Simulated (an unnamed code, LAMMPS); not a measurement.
**What do other settings change for glassy 80GeO2-20K2O (mol %) (105 atoms)?**

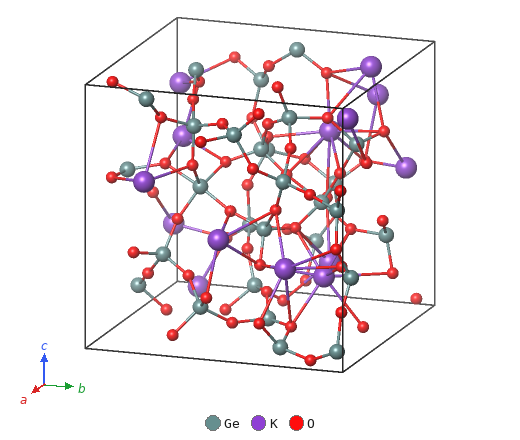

The cell (germanium teal, potassium purple, oxygen red). Bonds to atoms that aren't drawn are left out.

Density of this cell: 3.33 g/cm³. The cell holds 105 atoms: 28 Ge, 14 K and 63 O. Cell: a = 12.141 Å, b = 12.141 Å, c = 12.141 Å, α = 90.0°, β = 90.0°, γ = 90.0°. 105 atoms (28 Ge, 14 K, 63 O) placed at random at 3.46 g/cm³, melted at 4000 K for 10 ps at fixed volume with the Morse and Coulomb pair potential with partial charges (Pedone, Malavasi, Menziani, Cormack and Segre, J. Phys. Chem. B 110, 11780 (2006)). Quenched from 4000 K to 300 K at 10 K/ps and fixed volume, held 10 ps at zero pressure.

Geometry: as built.

Reference run: Kohn-Sham DFT, PBE, PAW (set soft_2), plane waves (unnamed code), cutoff 420 eV, Γ point, fixed occupations.

- r.m.s. force component: 1.258 eV/Å
- pressure: 5.54 GPa
- gap (highest filled to lowest empty level): 1.12 eV
- SCF cycles: 10
- time: 2.7 min on 4 threads of Arm Neoverse N1, shared host

Q: Estimate how much each variant changes the results, and its time and memory.
- functional LDA
- cutoff 200 eV
- dispersion D3(BJ)
- functional r2SCAN (500 eV)

Each row is set against the plane-wave reference (Kohn-Sham DFT, PBE, PAW (set soft_2), plane waves; r.m.s. force component 1.26 eV/Å). Energies are set beside the reference only for runs with its functional, potentials and electron count. The program adds a Pulay correction for the finite basis to its stress, so pressure follows the cutoff otherwise than in a code without one. Times are for 4 threads of Arm Neoverse N1, shared host. The reference's time includes grids, which some other runs skip.

| run | Δ force, r.m.s. (meV/Å) | share of r.m.s. force (%) | Δ energy (meV/atom) | Δ pressure (GPa) | Δ gap (eV) | cycles | time | host memory (GiB) |
| --- | --- | --- | --- | --- | --- | --- | --- | --- |
| reference | - | - | - | - | - | 10 | 2.7 min | 2.8 |
| functional LDA | 210 | 16.7 | - | -6.73 | -0.0947 | 11 | 2.7 min | 2.6 |
| cutoff 200 eV | 308 | 24.5 | 6405 | 0.109 | -0.497 | 12 | 86 s | 1.2 |
| dispersion D3(BJ) | 7.98 | 0.635 | - | -1.36 | 0 | 10 | 2.3 min | 2.8 |
| functional r2SCAN (500 eV) | 172 | 13.7 | - | -4.56 | 0.512 | 10 | 3.4 min | 5.2 |

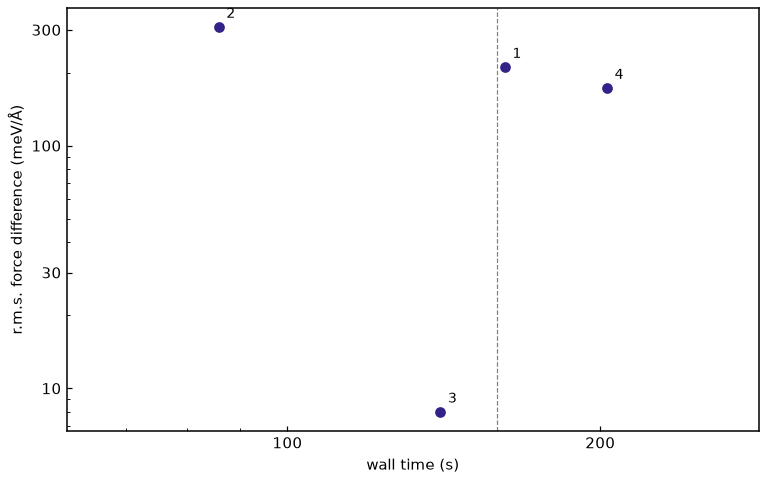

Force difference from the reference against wall time; the dashed line marks the reference's time. Points: 1 functional LDA; 2 cutoff 200 eV; 3 dispersion D3(BJ); 4 functional r2SCAN (500 eV).

Among the changes of functional, dispersion, potentials or spin set against this reference, functional LDA moves the forces most, by 210 meV/Å r.m.s. (17 %). The setting cutoff 200 eV changes forces by 308 meV/Å r.m.s. 

[Hosts, paths, dates, database ids (printed as entryN), source tags and the programs' standing remarks are cut or masked in the printed files.]
